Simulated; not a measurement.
# H2 on Sn (111), part 2 of 4

The task, for Sn: adsorb H2 from several starts and take the binding apart.

DFT PBE+D3(BJ), scalar-relativistic, plane waves, PAW. The steps go on from the part before.

## Step 3: H2, upright, over a bridge (Sn-Sn) site

Input file input.yaml:

```yaml
crystal:
  lattice:
    - [9.2964173513, 0.0, 0.0]
    - [-4.6482086756, 8.0509335904, 0.0]
    - [0.0, 0.0, 23.4940581139]
  atoms:
    - { symbol: Sn, position: [0.6666666667, 0.3333333333, 0.340511629] }
    - { symbol: Sn, position: [0.6666666667, 0.8333333333, 0.340511629] }
    - { symbol: Sn, position: [0.1666666667, 0.3333333333, 0.340511629] }
    - { symbol: Sn, position: [0.1666666667, 0.8333333333, 0.340511629] }
    - { symbol: Sn, position: [0.5, 0.5, 0.3808968029] }
    - { symbol: Sn, position: [0.5, 0.0, 0.3808968029] }
    - { symbol: Sn, position: [0.0, 0.5, 0.3808968029] }
    - { symbol: Sn, position: [0.0, 0.0, 0.3808968029] }
    - { symbol: Sn, position: [0.0, 0.5, 0.5064537675] }
    - { symbol: Sn, position: [0.0, 0.0, 0.5064537675] }
    - { symbol: Sn, position: [0.5, 0.5, 0.5064537675] }
    - { symbol: Sn, position: [0.5, 0.0, 0.5064537675] }
    - { symbol: Sn, position: [0.8333333333, 0.6666666667, 0.5463961805] }
    - { symbol: Sn, position: [0.8333333333, 0.1666666667, 0.5463961805] }
    - { symbol: Sn, position: [0.3333333333, 0.6666666667, 0.5463961805] }
    - { symbol: Sn, position: [0.3333333333, 0.1666666667, 0.5463961805] }
    - { symbol: H, position: [0.0833333333, 0.1666666667, 0.5834268202] }
    - { symbol: H, position: [0.0833333333, 0.1666666667, 0.6153497854] }
basis:
  ecutwfc: 420
kpoints:
  mp_grid: { grid: [3, 3, 1] }
hamiltonian:
  xc: pbe
  dispersion: d3bj
scf:
  occupations: { method: gaussian, width: 0.1 }
output:
  forces: true
  eigenvalues: true
  write_density: true
  write_potential: true
  elf: true
  volumetric_format: npy
relax:
  adjacent_minimum: "off"
  f_tol: 0.04
  max_steps: 100
  constraints: [{ sites: [0, 1, 2, 3, 4, 5, 6, 7] }]
efield:
  axis: 3
  dipole_correction: true
  ramp_width: 0.04
```

On the command line:

```bash
$ dft run input.yaml --threads 4 --pin off --max-ram 10240MiB --backend cpu --events-out ev --progress --plain --runs-dir out
```

The program printed:

```text
Warning: RAYON_NUM_THREADS=4 ignored (pool sized by the plan → 4); use --threads N
Engine: dft, x86_64-unknown-linux-gnu
Pseudopotentials: kind: paw
Pseudopotential: Sn, paw, valence charge 14, recommended cutoff 420 eV (normal), Sn.paw
Pseudopotential: H, paw, valence charge 1, recommended cutoff 420 eV (normal), H.paw
Functional definition: PBE
  parameter kappa = 0.804
  parameter beta = 0.06672455060314922
  exchange = pbe_x(kappa = kappa, mu = beta*pi^2/3)
  correlation = pbe_c(beta = beta)
Crystal: 18 atoms, lattice volume = 1758.409 Å³
Basis set: ecut = 420 eV, 34399 PW (Γ), exchange–correlation on 128×128×320 points (8 copies of the dense FFT grid, shifted against one another)
Bands: 136, of which v1, the nominal top of the filled ones, is band 113 counted from 1 (112 counted from 0)
Symmetry: 2 space group operations
Space group: Cm (ITA 8), of the structure as read, at distance tolerance 1.2e-4 Å
k-points: 4 of 9 (time reversal used)
Non-local potential: Sn, projectors of the file, l = 0: 2, l = 1: 2, l = 2: 2, l = 3: 2
Non-local potential: H, projectors of the file, l = 0: 2, l = 1: 1
PAW form: soft (Blöchl's): semilocal exchange-correlation on the pseudo side does not see the compensation charge
PAW one-centre angular grid: Sn, 590 points (default); XC on 64 Gauss nodes
PAW one-centre angular grid: H, 110 points (default); XC on 64 Gauss nodes
Initial density: superposition of atomic densities (neutral atoms: chi_scale 0, normalization atom), corrected by the library's trained network
Initial wavefunctions: pseudopotential atomic-orbital guess
Functional: x = pbe(κ = 0.804, μ = 0.2195149727645171), c = pbe(β = 0.06672455060314922)
SCF iter   1: F=—  HF=-96416.730674 eV  |F-HF|=—  |Δ(HF+E_count)|=         —  Δρ=1.76e-3  dr2=2.47e-1  ethr=1.77e-3  p=0.047 e·Å  D=4.84e-3 V/Å  ΔV_dip=-0.11 eV  dr2_dipole=1.79e-2  V_vac-E_F(+/−)=4.31/4.42 eV  ⟨swp⟩=9.8  Hψ=2551  notcnv=0  defer=5
efield: sawtooth ramp at fractional position 0.9579 (placed from the atoms, in the widest stretch of the axis that holds none; the zero of the levels goes with the place), width 0.0400; the density the first Hamiltonian is built on has a dipole p = 0.047 e·Å; the dipole correction subtracts the counter field D = 4.84e-3 V/Å, which shifts the + side's vacuum level by -0.11 eV against the − side's; the planar-averaged density in the ramp window peaks in size at 1.2e-5 e/Å³
preconditioner: auto → LDOS  [metal: Δε(μ)=0.025 eV  Ē_g=18.746 eV  σ=0.100 eV  W_gap=0.14  n_scr=212 (ndim 8)  ℏωp=13.3 eV  f_vac=0.628  D(μ)=5.57/eV (n_scr^D=4)  β→1.0]
SCF iter   2: F=—  HF=-96416.720654 eV  |F-HF|=—  |Δ(HF+E_count)|=   1.00e-2  Δρ=1.45e-3  dr2=1.07e-1  ethr=1.09e-4  p=0.029 e·Å  D=2.95e-3 V/Å  ΔV_dip=-0.07 eV  dr2_dipole=1.29e-2  V_vac-E_F(+/−)=4.14/4.21 eV  ⟨swp⟩=2.0  Hψ=1114  notcnv=0  defer=56
SCF iter   3: F=—  HF=-96416.704134 eV  |F-HF|=—  |Δ(HF+E_count)|=   1.65e-2  Δρ=3.79e-4  dr2=1.07e-2  ethr=4.76e-5  p=0.052 e·Å  D=5.39e-3 V/Å  ΔV_dip=-0.13 eV  dr2_dipole=2.02e-3  V_vac-E_F(+/−)=4.16/4.29 eV  ⟨swp⟩=2.0  Hψ=954  notcnv=0  defer=56
SCF iter   4: F=—  HF=-96416.703279 eV  |F-HF|=—  |Δ(HF+E_count)|=   8.55e-4  Δρ=1.13e-4  dr2=5.15e-4  ethr=4.75e-6  p=0.044 e·Å  D=4.50e-3 V/Å  ΔV_dip=-0.11 eV  dr2_dipole=2.46e-5  V_vac-E_F(+/−)=4.17/4.28 eV  ⟨swp⟩=3.0  Hψ=1010  notcnv=0  defer=50
SCF iter   5: F=—  HF=-96416.703250 eV  |F-HF|=—  |Δ(HF+E_count)|=   2.89e-5  Δρ=4.17e-5  dr2=1.13e-4  ethr=2.28e-7  p=0.046 e·Å  D=4.75e-3 V/Å  ΔV_dip=-0.11 eV  dr2_dipole=3.44e-5  V_vac-E_F(+/−)=4.17/4.28 eV  ⟨swp⟩=2.0  Hψ=940  notcnv=0  defer=50
SCF iter   6: F=-96416.703273 eV  HF=-96416.703272 eV  |F-HF|=1.65e-6  |Δ(HF+E_count)|=   2.15e-5  Δρ=1.43e-5  dr2=6.64e-6  ethr=1.77e-8  p=0.045 e·Å  D=4.63e-3 V/Å  ΔV_dip=-0.11 eV  dr2_dipole=2.00e-8  V_vac-E_F(+/−)=4.17/4.28 eV  ⟨swp⟩=22.8  Hψ=5479  notcnv=0
SCF 1 converged in 6 iterations: F = -96416.703273 eV  dr2 = 6.64e-6
relax step   1: F+E_penalty+E_count = -96416.70327339 eV  Δ(F+E_penalty+E_count) = +0.000e0 eV  max|allowed force component| = 1.037e0 eV/Å  Δτ_max = 0.0000 Å  (6 SCF iters, dr2 threshold 4.00e-5 eV, accepted)
[... from here on, the SCF cycles and remarks between the steps are left out ...]
relax step   2: F+E_penalty+E_count = -96417.03934550 eV  Δ(F+E_penalty+E_count) = -3.361e-1 eV  max|allowed force component| = 5.259e-1 eV/Å  Δτ_max = 0.1948 Å  (5 SCF iters, dr2 threshold 6.72e-5 eV, accepted)
relax step   3: F+E_penalty+E_count = -96417.23183506 eV  Δ(F+E_penalty+E_count) = -1.925e-1 eV  max|allowed force component| = 3.929e-1 eV/Å  Δτ_max = 0.1950 Å  (5 SCF iters, dr2 threshold 1.73e-5 eV, accepted)
relax step   4: F+E_penalty+E_count = -96417.35203887 eV  Δ(F+E_penalty+E_count) = -1.202e-1 eV  max|allowed force component| = 2.097e-1 eV/Å  Δτ_max = 0.1967 Å  (5 SCF iters, dr2 threshold 3.97e-5 eV, accepted)
relax step   5: F+E_penalty+E_count = -96417.42939090 eV  Δ(F+E_penalty+E_count) = -7.735e-2 eV  max|allowed force component| = 1.355e-1 eV/Å  Δτ_max = 0.1950 Å  (5 SCF iters, dr2 threshold 1.25e-5 eV, accepted)
relax step   6: F+E_penalty+E_count = -96417.47777482 eV  Δ(F+E_penalty+E_count) = -4.838e-2 eV  max|allowed force component| = 1.164e-1 eV/Å  Δτ_max = 0.1945 Å  (6 SCF iters, dr2 threshold 5.23e-6 eV, accepted)
relax step   7: F+E_penalty+E_count = -96417.50754640 eV  Δ(F+E_penalty+E_count) = -2.977e-2 eV  max|allowed force component| = 1.011e-1 eV/Å  Δτ_max = 0.1935 Å  (6 SCF iters, dr2 threshold 5.66e-6 eV, accepted)
relax step   8: F+E_penalty+E_count = -96417.52598038 eV  Δ(F+E_penalty+E_count) = -1.843e-2 eV  max|allowed force component| = 3.730e-2 eV/Å  Δτ_max = 0.2000 Å  (6 SCF iters, dr2 threshold 7.54e-6 eV, accepted)
relax step   9: F+E_penalty+E_count = -96417.52598145 eV  Δ(F+E_penalty+E_count) = -1.068e-6 eV  max|allowed force component| = 3.733e-2 eV/Å  Δτ_max = 0.0000 Å  (3 SCF iters, accepted)
relax step  10: F+E_penalty+E_count = -96417.53524246 eV  Δ(F+E_penalty+E_count) = -9.261e-3 eV  max|allowed force component| = 1.374e-1 eV/Å  Δτ_max = 0.1924 Å  (9 SCF iters, accepted)
relax step  11: F+E_penalty+E_count = -96417.53970459 eV  Δ(F+E_penalty+E_count) = -4.462e-3 eV  max|allowed force component| = 2.153e-1 eV/Å  Δτ_max = 0.1994 Å  (6 SCF iters, dr2 threshold 1.89e-5 eV, accepted)
relax step  12: F+E_penalty+E_count = -96417.54174031 eV  Δ(F+E_penalty+E_count) = -2.036e-3 eV  max|allowed force component| = 1.098e-1 eV/Å  Δτ_max = 0.0833 Å  (5 SCF iters, dr2 threshold 4.64e-5 eV, accepted)
relax step  13: F+E_penalty+E_count = -96417.54257691 eV  Δ(F+E_penalty+E_count) = -8.366e-4 eV  max|allowed force component| = 6.706e-3 eV/Å  Δτ_max = 0.0926 Å  (5 SCF iters, dr2 threshold 3.13e-6 eV, accepted)
relax step  14: F+E_penalty+E_count = -96417.54257899 eV  Δ(F+E_penalty+E_count) = -2.074e-6 eV  max|allowed force component| = 6.883e-3 eV/Å  Δτ_max = 0.0000 Å  (3 SCF iters, accepted)
relax step  15: F+E_penalty+E_count = -96417.54279839 eV  Δ(F+E_penalty+E_count) = -2.194e-4 eV  max|allowed force component| = 7.220e-3 eV/Å  Δτ_max = 0.0567 Å  (6 SCF iters, accepted)
relax step  16: F+E_penalty+E_count = -96417.54294517 eV  Δ(F+E_penalty+E_count) = -1.468e-4 eV  max|allowed force component| = 6.103e-2 eV/Å  Δτ_max = 0.0978 Å  (7 SCF iters, accepted)
relax step  17: F+E_penalty+E_count = -96417.54310351 eV  Δ(F+E_penalty+E_count) = -1.583e-4 eV  max|allowed force component| = 2.823e-2 eV/Å  Δτ_max = 0.0183 Å  (4 SCF iters, dr2 threshold 3.72e-6 eV, accepted)
relax step  18: F+E_penalty+E_count = -96417.54310398 eV  Δ(F+E_penalty+E_count) = -4.639e-7 eV  max|allowed force component| = 2.828e-2 eV/Å  Δτ_max = 0.0000 Å  (3 SCF iters, accepted)
WARN: The output density's exchange-correlation potential varies sharply where the density is thin. Do not read a vacuum level from v_tot or v_xc, or from such a field of the output density. On a cell that repeats whose density bears no net charge and no dipole along the vacuum's axis use v_es (v_loc + v_h of the components); under efield.dipole_correction with no amplitude use v_es + v_field, which holds any external_charges[].barrier, or the levels of the report's work_function block, which leave it out; under a non-zero efield.amplitude the vacuum is tilted and has no level; on a cell that repeats and bears such a dipole with no correction it is tilted too, and efield.dipole_correction with no amplitude gives each side of its ramp a level where efield: is served; in a cell that repeats whose density bears a net charge (total_charge, or a fill off its count) it is curved and has none; of a slab under crystal.periodic whose density bears no net charge use v_es, which has a level on each side, short of where the two are joined; of another it falls or rises all the way out and has none; of a slab beside external_charges read slab_vacuum_level instead, which it has where they leave it neutral. The grid or the basis barely resolves most such structure, and the values can differ between equally converged runs; as a rule a tighter scf.convergence.dr2_threshold does not remove it. Where the density itself ripples (under the LDA too) a higher basis.ecutwfc lessens it. The files hold the spikes' plane waves up to the density's cutoff. Files: v_tot_of_output_density and the like, and their columns of v_z.tsv (output.write_potential); v_xc_of_output_density and the like, and their columns of v_comp_z.tsv (output.write_potential_components). Measured: with its Gaussian average of σ = 0.25 Å subtracted twice, the exchange-correlation potential is over 0.1 eV at 12 of the grid points where the equally averaged density (valence and model cores) is under 1e-3 e/Å³, and 0.115 eV at the most among them, at an averaged density of 7.3e-4 e/Å³. The input density's (outcome.potential() and, of a run that writes arrays, v_tot and v_xc) is over 0.1 eV, so measured, at 14 points of its own thin density, 0.114 eV at the most. See output.write_potential in the manual, Limitations
SCF converged after 3 iterations
Free energy (F): -96417.543104 eV
Harris-Foulkes:  -96417.543104 eV  (|F-HF|=4.42e-9)
Internal energy: -96417.525940 eV  (E = F + TS)
E sigma→0 (E₀):  -96417.534522 eV
Entropy (-TS):   -0.017164 eV (-0.954 meV/atom)
Fermi energy:    -0.578078 eV
Dipole field:    D = 0.001357 V/Å  (p = 0.013187 e·Å, saw-weighted, corrected)
Work function:   Φ+ = 4.2481 eV   Φ− = 4.2800 eV
Levels:          The Fermi level and band energies are counted from a zero that moves with the ramp; work functions are not
--- Per-component energies (eV) ---
  E_band       = -3790.591775
  E_kinetic    = 3006.255405
  E_local      = -134628.139121  (includes V_loc(G=0)·N_el)
  E_nonlocal   = -512.911372
  E_hartree    = 67791.106025
  E_xc         = -6125.950942
  E_vxc        = -1542.390469  (∫ρ·V_xc dr)
  E_paw        = -66187.777981  (= ΣΔE_a)
  E_vpaw       = -5695.850345  (= ΣTr[D̂ρ^β])
  E_aug_tail   = -0.002512  (compensation charges beyond the density's cutoff)
  E_efield     = 0.000009  (sawtooth field / dipole correction)
  E_vefield    = 0.235719  (∫n·V_field dr)
  E_ewald      = 40243.488474
  E_disp       = -3.593925  (pairwise vdW)
  E_smearing   = -0.017164  (= −TS)
  E_closure    = 0.000000  (closes the sum)
  Σ components = -96417.543104   (vs F -96417.543104, Δ=0.00e0)
--- Forces (eV/Å), atoms counted from 1 ---
  atom   1  Sn    -0.00000000    -0.02736514     0.02253255
  atom   2  Sn    -0.00044938    -0.02394481     0.02168012
  atom   3  Sn    -0.00000000    -0.02585695     0.01809241
  atom   4  Sn     0.00044938    -0.02394481     0.02168012
  atom   5  Sn    -0.00177882     0.02281712    -0.01690186
  atom   6  Sn     0.00000000     0.02606899    -0.02976356
  atom   7  Sn     0.00177882     0.02281712    -0.01690186
  atom   8  Sn     0.00000000     0.02714743    -0.01652898
  atom   9  Sn     0.00077298     0.00129944     0.00093278
  atom  10  Sn     0.00000000     0.00264327    -0.00067348
  atom  11  Sn    -0.00077298     0.00129944     0.00093278
  atom  12  Sn     0.00000000     0.00354507     0.00388303
  atom  13  Sn    -0.00000000    -0.00093257    -0.00117028
  atom  14  Sn    -0.00310563    -0.00216162    -0.00304398
  atom  15  Sn    -0.00000000    -0.00062700    -0.00128716
  atom  16  Sn     0.00310563    -0.00216162    -0.00304398
  atom  17  H      0.00000000     0.01879680     0.02787288
  atom  18  H     -0.00000000    -0.01943282    -0.02828470
  max |Σ_I F_I| component: 7.32e-6 eV/Å
--- Band table (eV) ---
  k-point 0: bands = ["-21.9858", "-21.9852", "-21.9821", "-21.9533", "-21.9528", "-21.9524", "-21.9431", "-21.9418", "-21.9417", "-21.9379", "-21.9373", "-21.9369", "-21.9247", "-21.9216", "-21.9158", "-21.9149", "-21.9135", "-21.8850", "-21.8817", "-21.8805", "-21.8604", "-21.8593", "-21.8507", "-21.8480", "-21.8453", "-21.8244", "-21.8193", "-21.8079", "-21.8064", "-21.8058", "-21.8034", "-21.8020", "-21.8017", "-21.7974", "-21.7900", "-21.7893", "-21.7586", "-21.7583", "-21.7569", "-21.7548", "-21.7466", "-21.6975", "-21.6918", "-21.6905", "-21.6896", "-21.6894", "-21.6890", "-21.6885", "-21.6765", "-21.6761", "-21.6758", "-21.6754", "-21.6744", "-21.6736", "-21.6453", "-21.6424", "-21.6418", "-21.6186", "-21.6184", "-21.6171", "-21.6166", "-21.6159", "-21.6053", "-21.5997", "-21.5804", "-21.5802", "-21.5750", "-21.5602", "-21.5580", "-21.5565", "-21.5563", "-21.5562", "-21.5466", "-21.5405", "-21.5112", "-21.5096", "-21.5092", "-21.5047", "-21.5019", "-21.5016", "-10.2215", "-9.5122", "-8.7523", "-8.7153", "-8.7146", "-8.0442", "-8.0429", "-7.9952", "-6.9983", "-6.9594", "-6.9127", "-6.7475", "-6.5153", "-6.4551", "-6.4188", "-5.1269", "-2.7524", "-2.7008", "-2.5821", "-2.5786", "-2.2687", "-2.2601", "-2.2595", "-1.6969", "-1.6962", "-1.6897", "-1.6631", "-1.6629", "-1.5196", "-1.0360", "-0.9898", "-0.5373", "-0.4761", "-0.2431", "-0.1195", "-0.1135", "-0.0339", "0.1940", "0.7847", "0.7907", "0.8105", "0.8449", "0.8956", "0.9295", "0.9655", "1.6784", "1.9315", "1.9397", "2.3634", "2.4587", "2.8166", "2.9276", "3.2843", "3.3851", "3.8204", "3.8834"]
[... 3 lines left out ...]
--- Relaxed structure (18 steps of the walk, 18 accepted, 0 SCFs on fresh bases) ---
  F+E_penalty+E_count = -96417.54310398 eV   max|allowed force component| = 2.828e-2 eV/Å
  atoms:
    - { symbol: Sn, position: [0.66666666665, 0.3333333332999999, 0.3405116289999999] }
    - { symbol: Sn, position: [0.6666666666500001, 0.8333333332999999, 0.3405116289999999] }
    - { symbol: Sn, position: [0.16666666665, 0.3333333333, 0.3405116289999999] }
    - { symbol: Sn, position: [0.16666666664999996, 0.8333333332999999, 0.3405116289999999] }
    - { symbol: Sn, position: [0.5, 0.49999999999999994, 0.3808968029] }
    - { symbol: Sn, position: [0.5, -2.0194839173657902e-28, 0.3808968029] }
    - { symbol: Sn, position: [-2.7755575615628914e-17, 0.5, 0.3808968029] }
    - { symbol: Sn, position: [0.0, 0.0, 0.3808968029] }
    - { symbol: Sn, position: [-0.013751984286848845, 0.4729718363138576, 0.5059753198876304] }
    - { symbol: Sn, position: [-0.013694669263703925, -0.02738933852740785, 0.5060054319877835] }
    - { symbol: Sn, position: [0.4867238206007064, 0.4729718363138577, 0.5059753198876304] }
    - { symbol: Sn, position: [0.48606278775027023, -0.027874424499459077, 0.5058456994361717] }
    - { symbol: Sn, position: [0.8200094344339499, 0.6400188688679, 0.546290546447759] }
    - { symbol: Sn, position: [0.8196721583045008, 0.1399203396372674, 0.5457038626970517] }
    - { symbol: Sn, position: [0.3198086256303981, 0.6396172512607964, 0.5460064258779914] }
    - { symbol: Sn, position: [0.3202481813327662, 0.1399203396372674, 0.5457038626970517] }
    - { symbol: H, position: [0.13665012706280022, 0.2733002541256005, 0.6453131202728323] }
    - { symbol: H, position: [0.16657338748463013, 0.3331467749692604, 0.6699952314620365] }
```

Wall time 4.6 min (4 threads of Intel Xeon 6975P-C (Granite Rapids), shared host); peak memory 4 GiB.

Step by step:

| step | energy from step 1 (eV/cell) | largest force component (eV/Å) |
| --- | --- | --- |
| 1 | 0.0000 | 1.0368 |
| 2 | -0.3361 | 0.5259 |
| 3 | -0.5286 | 0.3929 |
| 4 | -0.6488 | 0.2097 |
| 5 | -0.7261 | 0.1355 |
| 6 | -0.7745 | 0.1164 |
| 7 | -0.8043 | 0.1011 |
| 8 | -0.8227 | 0.0373 |
| 9 | -0.8227 | 0.0373 |
| 10 | -0.8320 | 0.1374 |
| 11 | -0.8364 | 0.2153 |
| 12 | -0.8385 | 0.1098 |
| 13 | -0.8393 | 0.0067 |
| 14 | -0.8393 | 0.0069 |
| 15 | -0.8395 | 0.0072 |
| 16 | -0.8397 | 0.0610 |
| 17 | -0.8398 | 0.0282 |
| 18 | -0.8398 | 0.0283 |

Step 1 is the start.

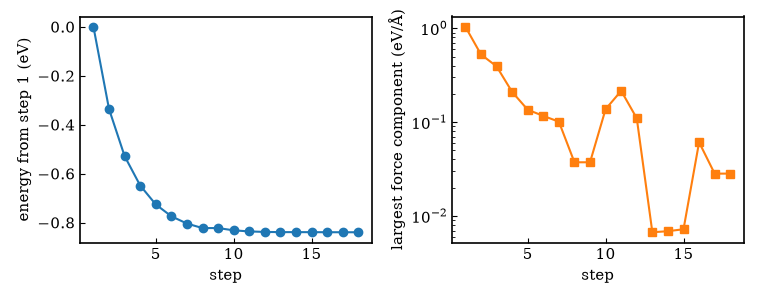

Energy and largest force along the relaxation.

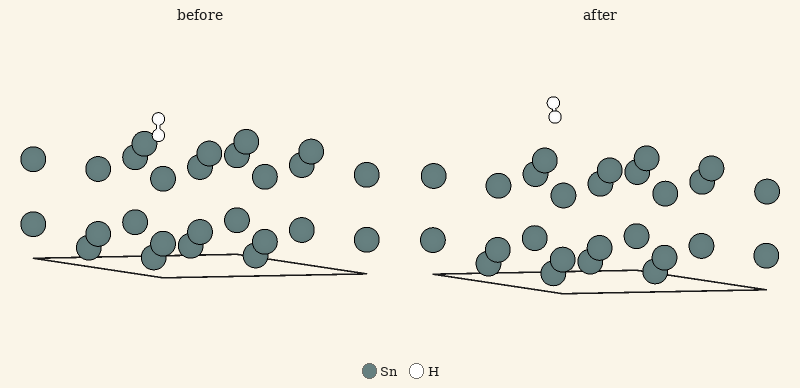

The structure before (left) and after (right) the relaxation, drawn at the same scale.

From the log: work function 4.25 eV (top face), 4.28 eV (bottom face); dipole along +c 0.013 e·Å per cell.

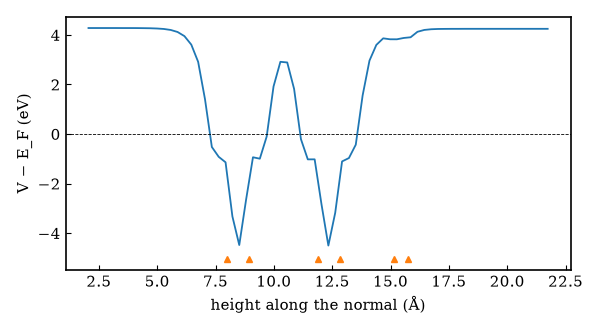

Plane-averaged electrostatic potential energy of an electron across the slab, counted from the Fermi level; triangles mark the atomic planes. The flat parts are the vacuum levels.

Axes a, b and c in the maps are those of this run's conventional cell (a, b, c = 16.102, 9.296, 23.494 Å).

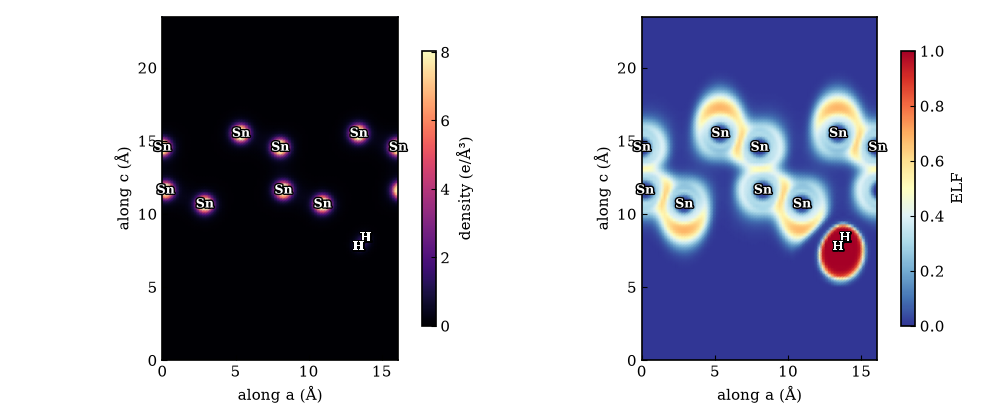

Density (left) and ELF (right) in a lattice plane of the grid's cell (edges 16.10 and 23.49 Å, at 0.000 of the third edge), which holds Sn and H. Only atoms in the plane are labelled; the density scale stops at 8.03 e/Å³. Both are smooth fields of the valence electrons: close to the nuclei they are not physical.

The highest ELF values outside the cores: 1.00 outside the outer layer, 1.1 Å from H; 1.00 beside H, off the lines to its neighbours, 1.1 Å from H; 1.00 at H.

(Continued in part 3 of 4.)
